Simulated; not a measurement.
**C2H6BF3S: reading failed and doubtful runs**

3 inputs were typed for C2H6BF3S. Each is run as it stands; the log then has to tell whether the result can be used.

Computed with an electronic-structure code, Gaussian basis. Level: the settings change from run to run.

## (1) The relaxed structure

An earlier PBE0-D4 in a triple-zeta def2 set relaxation fixed the geometry.

13 atoms, charge 0, spin multiplicity 1.

Atoms are counted from 1 here; the program's logs count them from 0.

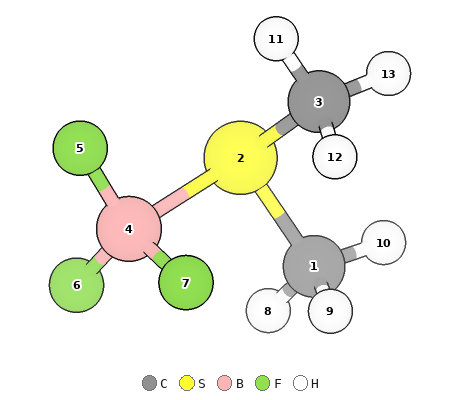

The structure; carbon grey, sulfur yellow, boron pink, fluorine green, hydrogen white; atoms are numbered from 1 in the order of the file.

## (2) Attempt 1

in.yaml reads:

```yaml
crystal:
  periodic: [false, false, false]
  atoms:
    - {symbol: C, position_ang: [-0.471680, -1.364954, -0.464894]}
    - {symbol: S, position_ang: [0.340900, 0.120834, -1.045350]}
    - {symbol: C, position_ang: [1.114261, 0.129288, 0.377776]}
    - {symbol: B, position_ang: [-1.178264, 1.128787, -0.079871]}
    - {symbol: F, position_ang: [-0.658286, 2.333711, -0.094320]}
    - {symbol: F, position_ang: [-1.925793, 1.404029, -1.160575]}
    - {symbol: F, position_ang: [-1.102559, 1.017028, 1.315818]}
    - {symbol: H, position_ang: [-1.349050, -1.487689, -1.065614]}
    - {symbol: H, position_ang: [-0.659119, -1.361303, 0.252908]}
    - {symbol: H, position_ang: [0.013666, -2.334619, -0.636248]}
    - {symbol: H, position_ang: [2.159495, 0.879957, -0.063384]}
    - {symbol: H, position_ang: [1.077986, 0.031760, 1.361820]}
    - {symbol: H, position_ang: [2.317907, -0.435901, 0.246669]}
basis:
  gaussian: {orbitals: "6-31G*"}
hamiltonian: {xc: {name: HSE06}, dispersion: d3bjatm}
relax: {f_tol: 0.0001, max_steps: 1}
```

Launch:

```sh
dft run in.yaml --threads 4 --pin off --events-out ev --progress --plain --max-ram 11315MiB
```

The program printed:

```text
Functional definition: HSE06
  name "HSE06"
  cite "Heyd, Scuseria & Ernzerhof, J. Chem. Phys. 118, 8207 (2003) doi:10.1063/1.1564060"
  cite "Krukau, Vydrov, Izmaylov & Scuseria, J. Chem. Phys. 125, 224106 (2006) doi:10.1063/1.2404663"
  cite "Heyd & Scuseria, J. Chem. Phys. 120, 7274 (2004) doi:10.1063/1.1668634"
  cite "Ernzerhof & Perdew, J. Chem. Phys. 109, 3313 (1998) doi:10.1063/1.476928"
  cite "Perdew, Burke & Ernzerhof, Phys. Rev. Lett. 77, 3865 (1996) doi:10.1103/PhysRevLett.77.3865"
  parent pbe
  parameter a = 0.25
  parameter omega = 0.11/bohr
  # The whole range is PBE's own exchange, as in plane waves. The composition of these papers is wPBEh.
  exchange = pbe_x - a*pbe_x_sr(omega) + a*exact_x_sr(omega)
  correlation = pbe_c
1282 factors; integrals over basis functions are off by at most 5.4e-4 eV
138 factors; integrals over basis functions are off by at most 1.8e-7 eV
mean field evaluation 1: about -21800.3746 eV, gradient 7.2e1 eV
mean field evaluation 2: about -21788.6988 eV, gradient 1.0e2 eV
mean field evaluation 4: about -21810.5175 eV, gradient 5.2e0 eV
mean field evaluation 8: about -21810.6162 eV, gradient 1.0e-1 eV
mean field evaluation 16: about -21810.6163 eV, gradient 4.7e-5 eV
mean field -21810.61625296 eV, -801.5253635297 hartree, gradient 4.7e-5 eV, S^2 0.000000; 0 other end points of the search recorded, 0 dependent functions left out
the calculation of the forces begins
reference -21810.61627869 eV, -801.5253644752 hartree; 33, 33 occupied and 88, 88 virtual orbitals, 1282 factors
relax step   1: F+E_penalty+E_count = -21810.82152369 eV  Δ(F+E_penalty+E_count) = +0.000e0 eV  max|allowed force component| = 3.760e1 eV/Å  Δτ_max = 0.0000 Å  (26 SCF iters, accepted)
Error: geometry relaxation did not converge after 1 steps: max|allowed force component| = 3.76e1 eV/Å (threshold 1.0e-4). Raise `relax.max_steps` over both its present limit and 1, loosen `relax.f_tol`, or start from a geometry closer to equilibrium. Where this run's directory can be resumed (`checkpoint.write`), a resume goes on for up to `relax.max_steps` more
```

Run time: 2.3 s. Hardware: 4 threads of Intel Xeon Platinum 8488C, shared host; peak memory 0.35 GiB.

**Diagnosis.** It stopped unconverged. The relaxation is allowed too few steps for its threshold. The start was also shaken off the relaxed geometry, so there is far to go. Its coordinates are also moved off the relaxed structure (shortest distance 0.74 Å, against 1.09 Å), and have to be restored too. To mend it, raise relax.max_steps.

## (3) Attempt 2

in.yaml reads:

```yaml
crystal:
  periodic: [false, false, false]
  atoms:
    - {symbol: C, position_ang: [-0.530147, -1.504946, -0.396421]}
    - {symbol: S, position_ang: [0.246991, 0.031039, -0.891232]}
    - {symbol: C, position_ang: [1.620426, 0.113481, 0.255453]}
    - {symbol: B, position_ang: [-1.091630, 1.433158, 0.041234]}
    - {symbol: F, position_ang: [-0.440784, 2.605918, -0.136233]}
    - {symbol: F, position_ang: [-2.226605, 1.257991, -0.674126]}
    - {symbol: F, position_ang: [-1.146267, 0.992522, 1.326669]}
    - {symbol: H, position_ang: [-1.452012, -1.589300, -0.971161]}
    - {symbol: H, position_ang: [-0.765332, -1.473704, 0.667019]}
    - {symbol: H, position_ang: [0.124501, -2.344078, -0.629383]}
    - {symbol: H, position_ang: [2.097503, 1.081394, 0.104365]}
    - {symbol: H, position_ang: [1.251687, 0.044691, 1.278429]}
    - {symbol: H, position_ang: [2.332068, -0.682865, 0.040088]}
basis:
  gaussian: {orbitals: cc-pVTZ-PP}
magnetization: {spin_polarized: true, initial_magnetization: 2}
hamiltonian: {xc: {name: SVWN5}}
```

Same command.

The program printed:

```text
Functional definition: SVWN5
  name "SVWN5"
  cite "Dirac, Proc. Camb. Phil. Soc. 26, 376 (1930) doi:10.1017/S0305004100016108"
  cite "Slater, Phys. Rev. 81, 385 (1951) doi:10.1103/PhysRev.81.385"
  cite "Vosko, Wilk & Nusair, Can. J. Phys. 58, 1200 (1980) doi:10.1139/p80-159"
  exchange = slater_x
  correlation = vwn5_c
Error: <dir> the basis set cc-pVTZ-PP has no functions for C
```

It took 0.05 s on 4 threads of Intel Xeon Platinum 8488C, shared host.

**Diagnosis.** Refused before any calculation. The basis set is misnamed or doesn't suit the job. It also asks for charge 0 and multiplicity 3, another species or state than the molecule above. To mend it, name an orbital basis set that the library holds for every element here, and set charge and spin to those of the species named.

## (4) Attempt 3

in.yaml reads:

```yaml
crystal:
  periodic: [false, false, false]
  atoms:
    - {symbol: C, position_ang: [-0.530147, -1.504946, -0.396421]}
    - {symbol: S, position_ang: [0.246991, 0.031039, -0.891232]}
    - {symbol: C, position_ang: [1.620426, 0.113481, 0.255453]}
    - {symbol: B, position_ang: [-1.091630, 1.433158, 0.041234]}
    - {symbol: F, position_ang: [-0.440784, 2.605918, -0.136233]}
    - {symbol: F, position_ang: [-2.226605, 1.257991, -0.674126]}
    - {symbol: F, position_ang: [-1.146267, 0.992522, 1.326669]}
    - {symbol: H, position_ang: [-1.452012, -1.589300, -0.971161]}
    - {symbol: H, position_ang: [-0.765332, -1.473704, 0.667019]}
    - {symbol: H, position_ang: [0.124501, -2.344078, -0.629383]}
    - {symbol: H, position_ang: [2.097503, 1.081394, 0.104365]}
    - {symbol: H, position_ang: [1.251687, 0.044691, 1.278429]}
    - {symbol: H, position_ang: [2.332068, -0.682865, 0.040088]}
basis:
  gaussian: {orbitals: def2-SVP}
total_charge: 1
magnetization: {spin_polarized: true, initial_magnetization: 1}
hamiltonian: {xc: {name: HF}}
correlation: {method: mp2, frozen_orbitals: {C: 0}}
output: {forces: true}
```

The command is unchanged.

The program printed:

```text
Functional definition: HF
  name "HF"
  cite "Fock, Z. Phys. 61, 126 (1930) doi:10.1007/BF01340294"
  parent pbe
  exchange = exact_x
  correlation = 0
Error: "frozen_orbitals" has no count for S
```

Run time: 0.05 s. Hardware: 4 threads of Intel Xeon Platinum 8488C, shared host.

**Diagnosis.** The program refused the input. Frozen orbitals are typed for one element alone, and the program wants a count for each. It also asks for charge 1 and multiplicity 2, another species or state than the molecule above. Fix: leave frozen_orbitals out, or give every element a count that its core really has, and set charge and spin to those of the species named.

## (5) How the tries ended

| attempt | level | ended | cause | time |
| --- | --- | --- | --- | --- |
| 1 | HSE06/6-31G* | not converged | the relaxation is allowed too few steps for its threshold | 2.3 s |
| 2 | SVWN5/cc-pVTZ-PP | refused | the basis set is misnamed or doesn't suit the job | 0.05 s |
| 3 | MP2/def2-SVP | refused | frozen orbitals are typed for one element alone, and the program wants a count for each | 0.05 s |

**Reading.** 1 not converged, 2 refused. A refusal costs next to no computing time.
